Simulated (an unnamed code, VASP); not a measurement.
# CrB2 in two plane-wave programs

Wanted: the spread between two codes on one cell, functional and k mesh.

Main program and level: unnamed code; plane waves, with VASP 6.6.1 beside it; single point at PBE and single point at PBE, spin-orbit coupling.

### 1. The starting structure

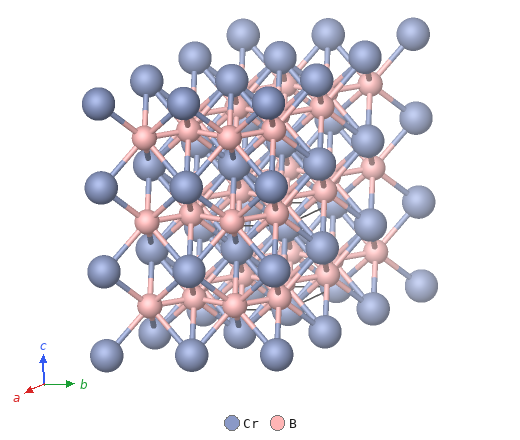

The cell as given, from a free direction (chromium light blue, boron pink). 3×2×3 cells are drawn. Some periodic images of atoms are drawn too.

### 2. The unnamed code: single point, PBE

The unnamed code runs on its default PAW (the set named soft_2) files.

A single point gives forces, pressure and levels at one fixed geometry, so differences don't come from the geometry; what else differs is listed under the comparison.

Input file input.yaml:

```yaml
crystal:
  lattice:
    - [2.97, 0.0, 0.0]
    - [-1.485, 2.5720954492, 0.0]
    - [0.0, 0.0, 3.07]
  atoms:
    - { symbol: Cr, position: [0.0, 0.0, 0.0], spin: 2.5 }
    - { symbol: B, position: [0.3333333333, 0.6666666667, 0.5] }
    - { symbol: B, position: [0.6666666667, 0.3333333333, 0.5] }
hamiltonian:
  xc: pbe
  pseudopotentials: { kind: paw }
magnetization:
  spin_polarized: true
kpoints:
  mp_grid: { grid: [14, 14, 12] }
scf:
  occupations: { method: fermi_dirac, width: 0.05 }
  n_extra_bands: 7
output:
  forces: true
  stress: true
  eigenvalues: true
  write_density: true
  write_potential: true
  elf: true
  volumetric_format: npy
```

The run is started by

```bash
> dft run input.yaml --threads 4 --pin off --max-ram 9216MiB --backend cpu --events-out ev --progress --plain --runs-dir out
```

Numbers of over 12 decimals in the logs are rounded to 6 here.

The log of the run:

```text
scf.n_extra_bands = 7 over 10 filled bands (N_el = 20.0): the run solves 17 bands
Engine: dft, aarch64-unknown-linux-gnu
Pseudopotentials: kind: paw
Pseudopotential: Cr, paw, valence charge 14, recommended cutoff 420 eV (normal), Cr.paw
Pseudopotential: B, paw, valence charge 3, recommended cutoff 420 eV (normal), B.paw
Functional definition: PBE
  parameter kappa = 0.804
  parameter beta = 0.066725
  exchange = pbe_x(kappa = kappa, mu = beta*pi^2/3)
  correlation = pbe_c(beta = beta)
Crystal: 3 atoms, lattice volume = 23.452 Å³
Basis set: ecut = 420 eV, 443 PW (Γ), exchange–correlation on 40×40×48 points (8 copies of the dense FFT grid, shifted against one another)
Bands: 17, of which v1, the nominal top of the filled ones, is band 10 counted from 1 (9 counted from 0)
Symmetry: 24 space group operations
Space group: P6/mmm (ITA 191), of the structure as read, at distance tolerance 2.9e-5 Å
Magnetic group: BNS 191.233 (UNI 1463), of the structure as read, at distance tolerance 2.9e-5 Å
k-points: 168 of 2352
Non-local potential: Cr, projectors of the file, l = 0: 3, l = 1: 2, l = 2: 3, l = 3: 1
Non-local potential: B, projectors of the file, l = 0: 2, l = 1: 2, l = 2: 1
PAW form: soft (Blöchl's): semilocal exchange-correlation on the pseudo side does not see the compensation charge
PAW one-centre angular grid: Cr, 590 points (default); XC on 64 Gauss nodes
PAW one-centre angular grid: B, 110 points (default); XC on 64 Gauss nodes
Initial density: superposition of atomic densities (chi_scale 0.1, normalization cell)
Starting moments: Σ|m| = 2.5 μB on 1 of 3 sites
Initial wavefunctions: pseudopotential atomic-orbital guess
Functional: x = pbe(κ = 0.804, μ = 0.219515), c = pbe(β = 0.066725)
SCF iter   1: F=—  HF=-3696.181682 eV  |F-HF|=—  |Δ(HF+E_count)|=         —  Δρ=2.39e-1 (↑2.39e-1 ↓6.19e-2)  dr2=2.12e1  dr2_m=2.81e0  M=0.441 μB ∫|m|=0.454 μB  β_m=0.30  ethr=3.10e-3  ⟨swp⟩=4.1  Hψ=23965  notcnv=0
Mixer restart at iter 1: flushing history
preconditioner: auto → none  [metal: Δε(μ)=0.003 eV  Ē_g=11.713 eV  σ=0.050 eV  W_gap=0.01  n_scr=8 (ndim 8)  ℏωp=26.6 eV  f_vac=0.000  D(μ)=1.82/eV (n_scr^D=20)  sad-step TF]
SCF iter   2: F=—  HF=-3692.173839 eV  |F-HF|=—  |Δ(HF+E_count)|=    4.01e0  Δρ=1.13e-1 (↑1.13e-1 ↓4.08e-2)  dr2=5.90e0  dr2_m=7.01e-1  M=0.771 μB ∫|m|=0.784 μB  β_m=0.43  ethr=3.10e-3  ⟨swp⟩=3.0  Hψ=14746  notcnv=0  defer=352
SCF iter   3: F=—  HF=-3690.224104 eV  |F-HF|=—  |Δ(HF+E_count)|=    1.95e0  Δρ=4.74e-2 (↑4.74e-2 ↓1.50e-2)  dr2=2.26e-1  dr2_m=1.51e-1  M=1.370 μB ∫|m|=1.457 μB  β_m=0.52  ethr=3.10e-3  ⟨swp⟩=3.2  Hψ=13299  notcnv=0  defer=334
SCF iter   4: F=—  HF=-3690.491130 eV  |F-HF|=—  |Δ(HF+E_count)|=   2.67e-1  Δρ=2.15e-2 (↑2.15e-2 ↓7.35e-3)  dr2=1.46e-1  dr2_m=1.63e-2  M=1.359 μB ∫|m|=1.467 μB  β_m=0.51  ethr=1.13e-3  ⟨swp⟩=2.4  Hψ=13114  notcnv=0  defer=411
SCF iter   5: F=—  HF=-3690.576686 eV  |F-HF|=—  |Δ(HF+E_count)|=   8.56e-2  Δρ=5.98e-3 (↑4.38e-3 ↓5.98e-3)  dr2=7.31e-3  dr2_m=3.93e-3  M=1.292 μB ∫|m|=1.393 μB  β_m=0.76  ethr=7.28e-4  ⟨swp⟩=3.0  Hψ=10506  notcnv=0  defer=414
SCF iter   6: F=—  HF=-3690.598051 eV  |F-HF|=—  |Δ(HF+E_count)|=   2.14e-2  Δρ=1.72e-3 (↑1.72e-3 ↓1.49e-3)  dr2=1.95e-3  dr2_m=6.63e-5  M=1.243 μB ∫|m|=1.334 μB  β_m=0.68  ethr=3.66e-5  ⟨swp⟩=2.5  Hψ=12966  notcnv=0  defer=420
SCF iter   7: F=—  HF=-3690.597710 eV  |F-HF|=—  |Δ(HF+E_count)|=   3.42e-4  Δρ=1.02e-3 (↑9.04e-4 ↓1.02e-3)  dr2=1.51e-5  dr2_m=1.88e-4  M=1.231 μB ∫|m|=1.319 μB  β_m=0.84  ethr=9.73e-6  ⟨swp⟩=2.4  Hψ=7828  notcnv=0  defer=420
SCF iter   8: F=—  HF=-3690.597723 eV  |F-HF|=—  |Δ(HF+E_count)|=   1.33e-5  Δρ=4.40e-4 (↑3.07e-4 ↓4.40e-4)  dr2=5.24e-6  dr2_m=2.94e-5  M=1.222 μB ∫|m|=1.308 μB  β_m=0.90  ethr=7.54e-8  ⟨swp⟩=2.0  Hψ=7832  notcnv=0  defer=420
SCF iter   9: F=—  HF=-3690.597724 eV  |F-HF|=—  |Δ(HF+E_count)|=   1.10e-6  Δρ=9.91e-5 (↑8.77e-5 ↓9.91e-5)  dr2=1.12e-7  dr2_m=1.84e-6  M=1.218 μB ∫|m|=1.302 μB  β_m=0.95  ethr=2.62e-8  ⟨swp⟩=2.1  Hψ=7649  notcnv=0  defer=420
SCF iter  10: F=—  HF=-3690.597724 eV  |F-HF|=—  |Δ(HF+E_count)|=   1.75e-7  Δρ=8.48e-6 (↑4.31e-6 ↓8.48e-6)  dr2=2.54e-8  dr2_m=2.48e-9  M=1.217 μB ∫|m|=1.301 μB  β_m=0.92  ethr=5.62e-10  ⟨swp⟩=2.0  Hψ=9043  notcnv=0  defer=420
SCF iter  11: F=-3690.597724 eV  HF=-3690.597724 eV  |F-HF|=2.35e-8  |Δ(HF+E_count)|=   2.06e-9  Δρ=6.34e-6 (↑6.34e-6 ↓3.53e-6)  dr2=2.57e-8  dr2_m=4.40e-10  M=1.217 μB ∫|m|=1.301 μB  ethr=1.27e-10  ⟨swp⟩=8.3  Hψ=32335  notcnv=0
SCF 1 converged in 11 iterations: F = -3690.597724 eV  dr2 = 2.57e-8
  greatest PAW one-centre occupation: 1.000 electrons in one spin orbital (limit 2), on the Cr atom at site 0 (counted from 0), in its partial waves of l = 0
SCF converged after 11 iterations
Magnetization: 1.2169 μB (10.6085 up, 9.3915 down)
Absolute magnetization: 1.3009 μB (∫|ρ↑−ρ↓|, with the PAW one-centre terms)
Spin contamination: 0.0162 ħ² per cell (⟨S²⟩ above its minimum at these occupations)
Per-site moments (μB) at R_I (Å): [(1.150177, 0.949335), (-0.011693, 0.707326), (-0.011693, 0.707326)]
Free energy (F): -3690.597724 eV
Harris-Foulkes:  -3690.597724 eV  (|F-HF|=2.35e-8)
Internal energy: -3690.580268 eV  (E = F + TS)
E sigma→0 (E₀):  -3690.588996 eV
Entropy (-TS):   -0.017456 eV (-5.819 meV/atom)
Fermi energy:    16.470382 eV
--- Per-component energies (eV) ---
  E_band       = -138.861571
  E_kinetic    = 445.350705
  E_local      = -1464.108490  (includes V_loc(G=0)·N_el)
  E_nonlocal   = 102.126806
  E_hartree    = 640.385638
  E_xc         = -205.740238
  E_vxc        = -256.879955  (∫ρ·V_xc dr)
  E_paw        = -1353.241362  (= ΣΔE_a)
  E_vpaw       = -246.114525  (= ΣTr[D̂ρ^β])
  E_aug_tail   = 0.000403  (compensation charges beyond the density's cutoff)
  E_ewald      = -1855.353730
  E_smearing   = -0.017456  (= −TS)
  E_closure    = -0.000000  (closes the sum)
  Σ components = -3690.597724   (vs F -3690.597724, Δ=0.00e0)
--- Forces (eV/Å), atoms counted from 1 ---
  atom   1  Cr    -0.00000000    -0.00000000     0.00000000
  atom   2  B      0.00000000    -0.00000000    -0.00000000
  atom   3  B     -0.00000000     0.00000000     0.00000000
  max |Σ_I F_I| component: 7.40e-17 eV/Å
--- Stress (GPa, compression-positive) ---
       -3.547498       0.000000      -0.000000
        0.000000      -3.547498      -0.000000
       -0.000000      -0.000000      -6.420002
  P = ⅓ Tr σ = -4.5050 GPa (-45.050 kbar)
--- Band table (eV; the first three rows and the last of 336) ---
  k-point 0 ↑: bands = [... 6 lower, 12.6377, 12.7591, 13.6957, 16.0628, 16.0628, 18.5495, 18.5495, 21.7278, ... 3 higher]
  k-point 1 ↑: bands = [... 6 lower, 12.7134, 12.7134, 14.0967, 15.9139, 15.9139, 18.4148, 18.4148, 22.0002, ... 3 higher]
  k-point 2 ↑: bands = [... 6 lower, 12.9377, 12.9377, 14.6206, 15.5559, 15.5559, 18.0311, 18.0311, 22.7167, ... 3 higher]
  k-point 167 ↓: bands = [... 6 lower, 9.8295, 12.2328, 12.3718, 18.0933, 18.9618, 19.1768, 19.3062, 19.7582, ... 3 higher]
```

Wall time 4.5 s (4 threads of Arm Neoverse V1, shared host); peak memory 0.37 GiB; 16 s of CPU time.

In the SCF lines HF is the Harris–Foulkes energy and dr2 the Hartree energy of the density residual, in eV; the loop may stop once dr2 is under the threshold and the program's other checks hold. Hψ counts applications of the Hamiltonian.

The run ends at a pressure of -4.50 GPa.

### 3. VASP: single point, PBE

The same cell, functional, mesh and smearing now go to VASP, with its own data sets and cutoff.

Lines of VASP's logs that name or quote its potential files are left out.

Input file INCAR:

```
SYSTEM = CrB2
PREC = Accurate
ENCUT = 390
EDIFF = 1E-06
NELM = 150
ISMEAR = -1
SIGMA = 0.05
LREAL = .FALSE.
ALGO = Normal
GGA = PE
NBANDS = 15
ISPIN = 2
MAGMOM = 2.5 0 0
LASPH = .TRUE.
LMAXMIX = 4
LORBIT = 11
LWAVE = .FALSE.
LCHARG = .TRUE.
KPAR = 4
AMIX = 0.2
BMIX = 1E-04
AMIX_MAG = 0.8
BMIX_MAG = 1E-04
```

Input file POSCAR:

```
CrB2
1.0
    2.9700000000      0.0000000000      0.0000000000
   -1.4850000000      2.5720954492      0.0000000000
    0.0000000000      0.0000000000      3.0700000000
Cr B
1 2
Direct
    0.0000000000      0.0000000000      0.0000000000
    0.3333333333      0.6666666667      0.5000000000
    0.6666666667      0.3333333333      0.5000000000
```

Input file KPOINTS:

```
Automatic mesh
0
Gamma
14 14 12
0 0 0
```

The projector-augmented-wave data sets are Cr_pv and B (PBE family, release 64).

The run is started by

```bash
> mpirun -np 4 vasp_std
```

The log of the run:

```text
[banner, memory and clock lines left out]
running    4 mpi-ranks, on    1 nodes
 distrk:  each k-point on    1 cores,    4 groups
 distr:  one band on    1 cores,    1 groups

 POSCAR found type information on POSCAR CrB
 POSCAR found :  2 types and       3 ions
 LDA part: xc-table for (Slater+PW92), standard interpolation
 POSCAR, INCAR and KPOINTS ok, starting setup
 FFT: planning ... GRIDC
 FFT: planning ... GRID_SOFT
 FFT: planning ... GRID
 WAVECAR not read
 entering main loop
       N       E                     dE             d eps       ncg     rms          rms(c)
DAV:   1     0.998310591917E+02    0.99831E+02   -0.80835E+03 10125   0.101E+03
DAV:   2    -0.260157329814E+02   -0.12585E+03   -0.12161E+03 10752   0.305E+02
DAV:   3    -0.297318517183E+02   -0.37161E+01   -0.36403E+01 13287   0.559E+01
DAV:   4    -0.297705862537E+02   -0.38735E-01   -0.38686E-01 11850   0.549E+00
DAV:   5    -0.297713677064E+02   -0.78145E-03   -0.78143E-03 14106   0.617E-01    0.245E+01
DAV:   6    -0.239449962044E+02    0.58264E+01   -0.24449E+01 12167   0.503E+01    0.639E+00
DAV:   7    -0.239853774009E+02   -0.40381E-01   -0.85150E-01 11207   0.924E+00    0.540E+00
DAV:   8    -0.239675923069E+02    0.17785E-01   -0.58696E-02 13524   0.207E+00    0.351E+00
DAV:   9    -0.239561255040E+02    0.11467E-01   -0.61669E-02 10633   0.310E+00    0.102E+00
DAV:  10    -0.239603090864E+02   -0.41836E-02   -0.69030E-03 12479   0.888E-01    0.341E-01
DAV:  11    -0.239595337720E+02    0.77531E-03   -0.21063E-03 11725   0.383E-01    0.166E-01
DAV:  12    -0.239595326313E+02    0.11407E-05   -0.38017E-04 11655   0.249E-01    0.501E-02
DAV:  13    -0.239595281353E+02    0.44960E-05   -0.47942E-05 12542   0.650E-02    0.190E-02
DAV:  14    -0.239595242712E+02    0.38640E-05   -0.12027E-05 12142   0.250E-02    0.822E-03
DAV:  15    -0.239595236518E+02    0.61947E-06   -0.18551E-06  8354   0.139E-02
   1 F= -.23959524E+02 E0= -.23950750E+02  d E =-.175473E-01  mag=     1.2384
```

From OUTCAR (step 3):

```text
ion  position               nearest neighbor table
   1  0.000  0.000  0.000-   2 2.30   3 2.30   2 2.30   3 2.30   2 2.30   2 2.30   3 2.30   3 2.30
                             3 2.30   3 2.30   2 2.30   2 2.30
   2  0.333  0.667  0.500-   3 1.71   3 1.71   3 1.71   1 2.30   1 2.30   1 2.30   1 2.30   1 2.30
                             1 2.30
   3  0.667  0.333  0.500-   2 1.71   2 1.71   2 1.71   1 2.30   1 2.30   1 2.30   1 2.30   1 2.30
                             1 2.30

  LATTYP: Found a hexagonal cell.
 ALAT       =     2.9700000000
 C/A-ratio  =     1.0336700337

 Subroutine GETGRP returns: Found 24 space group operations
 (whereof 24 operations were pure point group operations)

The static configuration has the point symmetry D_6h.

 Found    168 irreducible k-points:

   k-points           NKPTS =    168   k-points in BZ     NKDIM =    168   number of bands    NBANDS=     15

   dimension x,y,z NGX =    20 NGY =   20 NGZ =   20
   dimension x,y,z NGXF=    40 NGYF=   40 NGZF=   40

   ENCUT  =  390.0 eV  28.66 Ry    5.35 a.u.   4.78  4.78  4.94*2*pi/ulx,y,z

   NELECT =      18.0000    total number of electrons

 k-points in reciprocal lattice and weights: Automatic mesh
   0.00000000  0.00000000  0.00000000       0.000
   0.07142857  0.00000000  0.00000000       0.003
   0.14285714 -0.00000000  0.00000000       0.003
   0.21428571 -0.00000000  0.00000000       0.003
   0.28571429 -0.00000000  0.00000000       0.003
   0.35714286 -0.00000000  0.00000000       0.003
   0.42857143 -0.00000000  0.00000000       0.003
   0.50000000 -0.00000000  0.00000000       0.001
   0.07142857  0.07142857  0.00000000       0.003
[...]
0.28571429  0.28571429  0.50000000       0.003
   0.35714286  0.28571429  0.50000000       0.003

 average (electrostatic) potential at core
       1 -66.7131       2 -22.6081       3 -22.6081

 E-fermi :  10.3145

 spin component 1
 k-point     1 :       0.0000    0.0000    0.0000
  band No.  band energies     occupation
    ...
      6       6.4973      1.00000
      7       6.6199      1.00000
      8       7.5649      1.00000
      9       9.8969      0.99976
     10       9.8969      0.99976
     11      12.3971      0.00000
     12      12.3971      0.00000
     13      15.5926      0.00000
     14      15.5926      0.00000
     15      17.5981      0.00000

 k-point     2 :       0.0714    0.0000    0.0000
  band No.  band energies     occupation
    ...
      6       6.5050      1.00000
      7       6.6558      1.00000
      8       7.4169      1.00000
      9       9.8778      0.99984
     10      10.1520      0.96274
     11      11.9979      0.00000
     12      12.0379      0.00000
     13      15.9445      0.00000
     14      16.1874      0.00000
     15      16.6531      0.00000

 k-point     3 :       0.1429   -0.0000    0.0000
  band No.  band energies     occupation
    ...
      5       5.6222      1.00000
      6       6.5176      1.00000
      7       6.7463      1.00000
      8       7.1090      1.00000
      9       9.8248      0.99994
     10      10.7694      0.00011
     11      11.2686      0.00000
     12      11.3918      0.00000
     13      16.4759      0.00000
     14      16.6619      0.00000
    ...

 k-point     4 :       0.2143   -0.0000    0.0000
  band No.  band energies     occupation
    ...
      5       4.6686      1.00000
      6       6.5098      1.00000
      7       6.8028      1.00000
      8       6.8225      1.00000
      9       9.7491      0.99999
     10      10.6935      0.00051
     11      10.8454      0.00002
     12      11.5495      0.00000
     13      16.6406      0.00000
     14      16.8666      0.00000
    ...

 k-point     5 :       0.2857   -0.0000    0.0000
  band No.  band energies     occupation
    ...
      5       3.5331      1.00000
      6       6.4637      1.00000
      7       6.5614      1.00000
      8       6.8091      1.00000
      9       9.6667      1.00000
     10      10.4473      0.06566
     11      10.4979      0.02494
     12      12.3596      0.00000
     13      16.6459      0.00000
     14      17.1069      0.00000
    ...

 k-point     6 :       0.3571   -0.0000    0.0000
  band No.  band energies     occupation
    ...
      5       2.3224      1.00000
      6       6.3885      1.00000
      7       6.3977      1.00000
      8       6.7064      1.00000
      9       9.5934      1.00000
     10      10.3312      0.41773
     11      10.4942      0.02680
     12      13.0771      0.00000
     13      16.5951      0.00000
     14      16.6474      0.00000
    ...

  Total       -0.5827586     -0.5827586     -1.0401120      0.0000000      0.0000000      0.0000000
  in kB      -39.8123099    -39.8123099    -71.0573151      0.0000000      0.0000000      0.0000000
  external PRESSURE =     -50.2273116 kB  Pullay stress =       0.0000000 kB

  energy-cutoff  :      390.00
  volume of cell :       23.45
      direct lattice vectors                 reciprocal lattice vectors
     2.970000000  0.000000000  0.000000000     0.336700337  0.194394030  0.000000000
    -1.485000000  2.572095449  0.000000000     0.000000000  0.388788060  0.000000000
     0.000000000  0.000000000  3.070000000     0.000000000  0.000000000  0.325732899

 POSITION                                       TOTAL-FORCE (eV/Angst)
 -----------------------------------------------------------------------------------
      0.00000      0.00000      0.00000        -0.000000      0.000000      0.000000
     -0.00000      1.71473      1.53500         0.000000     -0.000000      0.000000
      1.48500      0.85737      1.53500        -0.000000      0.000000      0.000000
 -----------------------------------------------------------------------------------
    total drift:                               -0.000000      0.000000      0.000000

  FREE ENERGIE OF THE ION-ELECTRON SYSTEM (eV)
  ---------------------------------------------------
  free  energy   TOTEN  =       -23.9595236518 eV

  energy  without entropy=      -23.9419763862  energy(sigma->0) =      -23.95075002

 total charge
# of ion       s       p       d       tot
------------------------------------------
    1        0.274   6.343   4.348  10.965
    2        0.687   1.340   0.000   2.027
    3        0.687   1.340   0.000   2.027
--------------------------------------------------
tot          1.648   9.024   4.348  15.020

 magnetization (x)
# of ion       s       p       d       tot
------------------------------------------
    1        0.007   0.009   1.241   1.257
    2       -0.004  -0.016   0.000  -0.020
    3       -0.004  -0.016   0.000  -0.020
--------------------------------------------------
tot         -0.002  -0.023   1.241   1.217

[... 6 further parts left out ...]
```

The run ends at a pressure of -5.02 GPa.

### 4. Comparison

Known differences besides the PAW data sets themselves: the data sets hold 20 valence electrons in the unnamed code (default PAW (the set named soft_2) files) and 18 in VASP; the cutoff is 420 eV in the unnamed code and 390 eV in VASP; site moments are counted in spheres of each program's own size. Total energies have different zeros and are not compared.

Compared:

```tsv
quantity	unnamed code	VASP	difference
pressure (GPa)	-4.50	-5.02	+0.52
total moment (μB)	1.22	1.24	-0.02
moment on Cr1 (μB)	1.15	1.26	-0.11
```

The unnamed code's pressure holds a Pulay correction of 0.25 GPa; VASP's holds none.

### 5. Looking for the cause

An all-electron run, which needs no data sets, serves as referee.

```tsv
run	difference in moment on Cr1 (μB)
as above	-0.11
The unnamed code's all-electron LAPW method	-0.046
```

The further unnamed-code run took 24 s on 4 threads of Arm Neoverse V1, shared host.

(Part 1 of 2 ends here.)

[Lines on the potential files, build, host, timing and source positions are cut from VASP's logs without a mark.]

[Logs are printed without paths, hosts, clocks, repeated set-up lines and the standing remarks that a program may print on its own settings, such as how far it seeks lower states.]

[Hosts, paths, dates, database ids (printed as entryN), source tags and the programs' standing remarks are cut or masked in the printed files.]
